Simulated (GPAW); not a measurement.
**MgTe: plasmons and their dispersion**

Aim: the loss function of MgTe against energy and momentum transfer, as electron energy-loss or inelastic X-ray scattering sees it.

Main program and level: GPAW 26.7.0; DFT, PBE, plane-wave PAW (GPAW data sets), scalar-relativistic, RPA, finite momentum transfer.

## (1) The starting structure

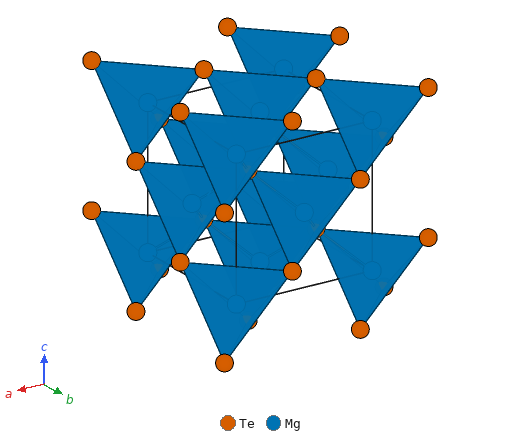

The starting structure, seen from a free direction (tellurium orange, magnesium blue). This picture shows the conventional cell, with its axes. Some periodic images of atoms are drawn too.

Coordinates:

```xyz
2
Lattice="0.0000 3.2320 3.2320 3.2320 0.0000 3.2320 3.2320 3.2320 0.0000" Properties=species:S:1:pos:R:3 pbc="T T T"
Te    1.6160    1.6160    1.6160
Mg    0.0000    0.0000    0.0000
```

## (2) Bands for the response

The response needs many more empty bands than the density does.

This step: DFT, PBE, plane-wave PAW (GPAW data sets), scalar-relativistic, bands at fixed density (GPAW 26.7.0).

The input, nscf.py:

```python
from ase.dft.bandgap import bandgap
from gpaw import GPAW, FermiDirac

calc = GPAW('gs.gpw').fixed_density(kpts={'size': (9, 9, 9), 'gamma': True}, nbands=64, convergence={'bands': 58},
                                    occupations=FermiDirac(0.001), txt='nscf.txt')
print('gap (eV)', bandgap(calc, output=None)[0])
print('direct gap (eV)', bandgap(calc, direct=True, output=None)[0])
print('top band over the Fermi level (eV)', min(calc.get_eigenvalues(kpt=k)[57] for k in range(len(calc.get_ibz_k_points()))) - calc.get_fermi_level())
calc.write('full.gpw', mode='all')
```

Started as:

```console
$ OMP_NUM_THREADS=1 python nscf.py
```

Numbers of over 12 decimals in the logs are rounded to 6 here.

Log:

```text
Diagonalizing LCAO Hamiltonian
Converting LCAO to pw mode
convergence criteria:
- Maximum integral of absolute [eigenst]ate change: 4e-08 eV^2 / valence electron
maximum number of iterations: 150

SCF iterations
|iter     |      energy | eigst |  dens |
|iter:   1||             | +4.06 |       |
|iter:   2||             | +2.80 |       |
|iter:   3||             | +1.74 |       |
[...]
|iter:  13||             | -6.90 |       |
|iter:  14||             | -7.24 |       |
|iter:  15||             | -7.51c|       |
SCF steps: 15
  __  _  _
 | _ |_)|_||  |
 |__||  | ||/\| - 26.7.0

Versions:
  Python: 3.12.14
  ASE:    3.29.0
  Numpy:  2.5.5
  Scipy:  1.18.1
  Libxc:  7.0.0

Input parameters:
  mode=PW(ecut=500.0),
  convergence={'bands': 58},
  gpts=array([24, 24, 24]),
  kpts=MonkhorstPack(size=(9, 9, 9), gamma=True),
  maxiter=150,
  nbands=64,
  occupations=Occupations(name='fermi-dirac', width=0.001, fixmagmom=False),
  parallel={},
  xc=XC(name='PBE')

--- standard output ---
gap (eV) 2.431784
direct gap (eV) 2.431784
top band over the Fermi level (eV) 37.169640
```

Wall time 83 s (1 thread of Arm Neoverse V2, shared host); peak memory 0.22 GiB.

Read-outs, printed or worked out from the files:

```
gap on the k-mesh      : 2.432 eV
direct gap on the mesh : 2.432 eV
```

## (3) Loss at finite momentum

At finite momentum transfer the loss function −Im 1/ε shows plasmons and single-particle transitions.

This step: DFT, PBE, plane-wave PAW (GPAW data sets), scalar-relativistic, RPA, finite momentum transfer (GPAW 26.7.0).

The input, eels.py:

```python
import numpy as np
from gpaw.response.df import DielectricFunction

df = DielectricFunction('full.gpw', frequencies={'type': 'nonlinear', 'domega0': 0.03, 'omega2': 8},
                        ecut=50,
                        eta=0.15,
                        nbands=58,
                        txt='df.txt')
for i, q_c in enumerate([[0.1111111111, 0.0000000000, 0.0000000000], [0.2222222222, 0.0000000000, 0.0000000000], [0.3333333333, 0.0000000000, 0.0000000000], [0.4444444444, 0.0000000000, 0.0000000000]]):
    df.get_eels_spectrum(xc='RPA', q_c=np.array(q_c), filename=f'eels_{i}.csv')
```

Started as:

```console
$ OMP_NUM_THREADS=1 python eels.py
```

Log:

```text
Using integrator: PointIntegrator
NonLinearFrequencyDescriptor(from 0.000 to 119.164 eV, 555 points)
Nonperiodic BCs:  [False False False]
Using integrator: PointIntegrator
NonLinearFrequencyDescriptor(from 0.000 to 119.164 eV, 555 points)
Nonperiodic BCs:  [False False False]

Calculating chi0 body with:
    Ground state adapter containing:
    Number of spins: 1
    Number of kpoints: 729
    Number of irreducible kpoints: 35
    Number of completely occupied states: 8
    Number of partially occupied states: 8

    Linear response parametrization:
    q_c: [0.1111111111, 0.0, 0.0]
    Number of frequency points: 555
    Planewave cutoff: 50.0
    Number of bands: 58
    Number of planewaves: 59
    Broadening (eta): 0.15

Integrating chi0 body.

Symmetries of q_c:
    Direct symmetries (Uq -> q): 6
    Indirect symmetries (TUq -> q): 0
In total 6 allowed symmetries.

165 groups of equivalent kpoints. 77.366255% reduction.

Integral kind: spectral function
```

It took 65 s on 1 thread; peak memory 0.29 GiB.

This step gave:

| Quantity | Value |
| --- | --- |
| centre of weight of the strongest loss peak in the window | 13.40 eV |

The loss function −Im 1/ε(q,E) has structure finer than the step of the table below, so its rows give means over 2.5 eV, whole bins alone (the curve runs from 0 to 36 eV). Peaks (eV: height): q = 0.19 Å⁻¹ 13.25: 2.15; q = 0.37 Å⁻¹ 12.10: 1.79, 16.03: 1.52; q = 0.56 Å⁻¹ 11.94: 1.41, 14.77: 1.46, 16.23: 1.44; q = 0.75 Å⁻¹ 11.87: 1.14, 16.96: 1.48.

The momentum lies along (-0.58, 0.58, 0.58). Loss function −Im 1/ε(q,E) against energy loss; means over each step:

| energy loss (eV) | q = 0.19 Å⁻¹ | q = 0.37 Å⁻¹ | q = 0.56 Å⁻¹ | q = 0.75 Å⁻¹ |
| --- | --- | --- | --- | --- |
| 2.5 | 0.0117 | 0.00713 | 0.00482 | 0.00382 |
| 5.0 | 0.113 | 0.0889 | 0.0614 | 0.0417 |
| 7.5 | 0.264 | 0.241 | 0.203 | 0.181 |
| 10.0 | 0.609 | 0.588 | 0.541 | 0.457 |
| 12.5 | 1.83 | 1.55 | 1.18 | 0.819 |
| 15.0 | 1.45 | 1.44 | 1.34 | 1.12 |
| 17.5 | 0.929 | 1.05 | 1.24 | 1.36 |
| 20.0 | 0.620 | 0.690 | 0.768 | 0.894 |
| 22.5 | 0.439 | 0.416 | 0.415 | 0.462 |
| 25.0 | 0.196 | 0.195 | 0.207 | 0.231 |
| 27.5 | 0.139 | 0.136 | 0.133 | 0.141 |
| 30.0 | 0.0829 | 0.0928 | 0.101 | 0.108 |
| 32.5 | 0.0439 | 0.0520 | 0.0630 | 0.0730 |

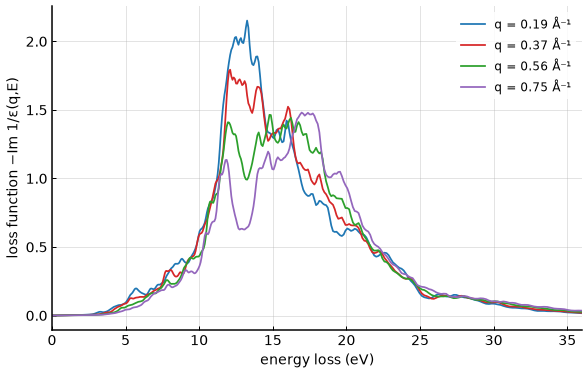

Loss function −Im 1/ε(q,E), plotted against energy loss.

## (4) Summary of results

| Item | Value |
| --- | --- |
| centre of weight of the strongest loss peak in the window (loss at finite momentum, q = 0.19 per Å) | 13.4 eV |

In words: At q = 0.19 Å⁻¹ the loss function has distinct maxima near 13.3 eV and 16.0 eV. Loss at finite momentum: the centre of weight of the main loss peak, taken over the points above half height, moves from 13.4 eV at q = 0.19 Å⁻¹ to 16.9 eV at 0.75 Å⁻¹. Heights and fine structure depend on the k-mesh and the broadening typed. Spin-orbit coupling is left out although heavy atoms are present. The window ends at 36 eV, and stronger loss can lie above it. Excitons are missing, and the PBE gap sets the onset of loss too low as a rule.

[Machine, clock and banner lines and Python warnings are left out of the logs.]

[Logs are printed without paths, hosts, clocks, repeated set-up lines and the standing remarks that a program may print on its own settings, such as how far it seeks lower states.]

[Hosts, paths, dates, database ids (printed as entryN), source tags and the programs' standing remarks are cut or masked in the printed files.]
